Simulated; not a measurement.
# Atomic motion in the optical modes of LaIrSi₃

LaIrSi₃ (space group I4mm, No. 107); a = 4.255 Å and c = 9.814 Å. The arrows show how the atoms move in three of the vibrations at the zone centre; half a period later all arrows turn round. Modes computed with PBEsol by linear response (a plane-wave cutoff of 420 eV and 12 × 12 × 12 k-points), at the computed lattice constants.

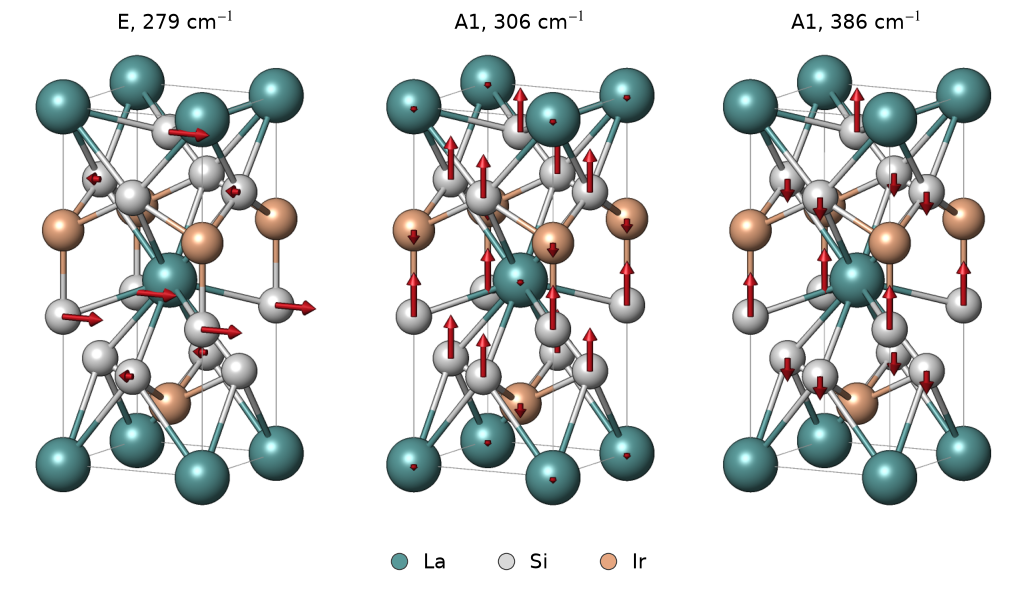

The E mode at 279 cm⁻¹ is twofold, so the motion can also point elsewhere; in it Si has 96 % of the kinetic energy. The A1 mode at 306 cm⁻¹: Si has 77 % of the kinetic energy. The A1 mode at 386 cm⁻¹: Si has 98 % of the kinetic energy.

Measured cost: 8.9 s on 1 × NVIDIA GB200 (shared by up to 2 runs) with 16 threads of Arm Neoverse V2, shared host (DFPT phonons, PBEsol, LaSi3Ir, 5 atoms, k-mesh 12×12×12, cutoff 420 eV).
